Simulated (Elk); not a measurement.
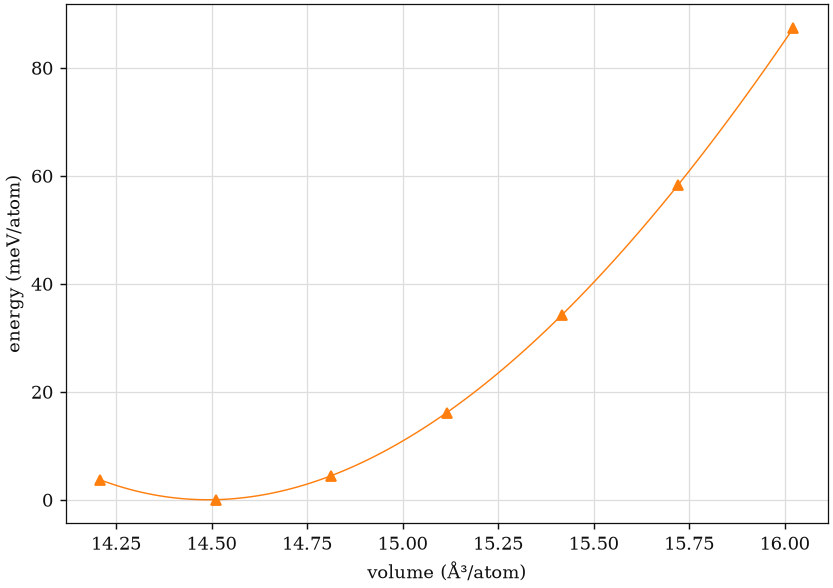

Plotted: energy against volume for TiRh, space group Pm-3m (No. 221).

The given structure:
```cif
data_structure
_symmetry_space_group_name_H-M 'P 1'
_symmetry_Int_Tables_number 1
_cell_length_a 3.1152
_cell_length_b 3.1152
_cell_length_c 3.1152
_cell_angle_alpha 90.000
_cell_angle_beta 90.000
_cell_angle_gamma 90.000
_cell_volume 30.23
loop_
_atom_site_label
_atom_site_type_symbol
_atom_site_fract_x
_atom_site_fract_y
_atom_site_fract_z
_atom_site_occupancy
Rh1 Rh 0.00000 0.00000 0.00000 1
Ti1 Ti 0.50000 0.50000 0.50000 1
```

How it was computed, with Elk 11.2.3 (patched build): all-electron LAPW DFT, no spin polarisation; energies at scaled volumes of the given cell, shape and fractions fixed, counted from the fit's minimum, third-order Birch-Murnaghan fit. Level: PBEsol.

k mesh 9×9×9; occupations Fermi–Dirac; smearing width 0.05 eV; potentials APW+lo converged; program settings rgkmax 10.

This calculation gives: equilibrium volume 14.49 Å³/atom and bulk modulus 207 GPa.

Now Ti is replaced by In on all its sites, which gives InRh in the same structure. The second calculation uses k mesh 8×8×8. How do these quantities change?

The equilibrium volume rises from 14.49 to 16.21 Å³/atom (+12 %) and the bulk modulus falls from 207 to 174 GPa (−16 %).

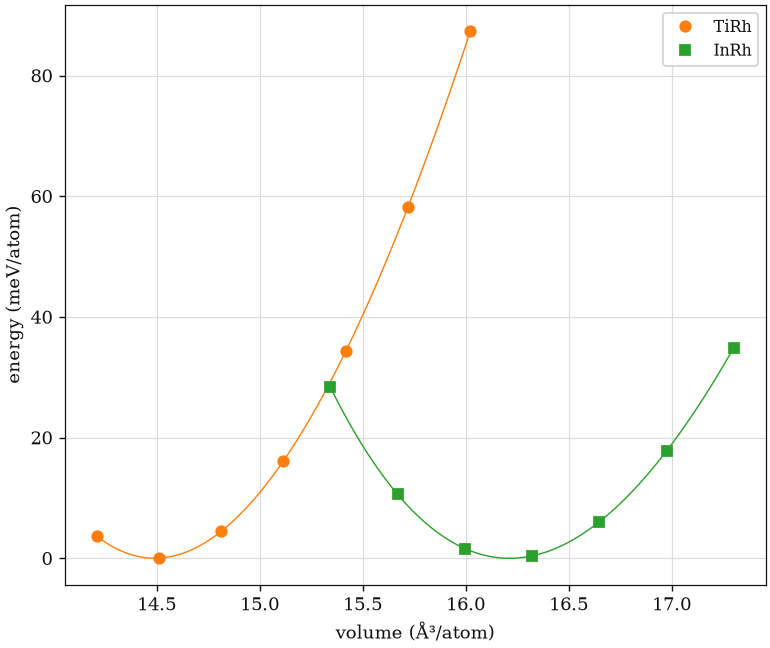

The two results together.

V0 and the bulk modulus come from third-order Birch–Murnaghan fits.

Of two timed runs behind this (PBEsol single point; inputs of 2 atoms), the shorter took 3.9 min of wall time and the longer 5.1 min, on 2 threads of Arm Neoverse V1 or Arm Neoverse V2. Launch command: `OMP_NUM_THREADS=2 elk`. The hosts were shared with other jobs, which can slow a run.
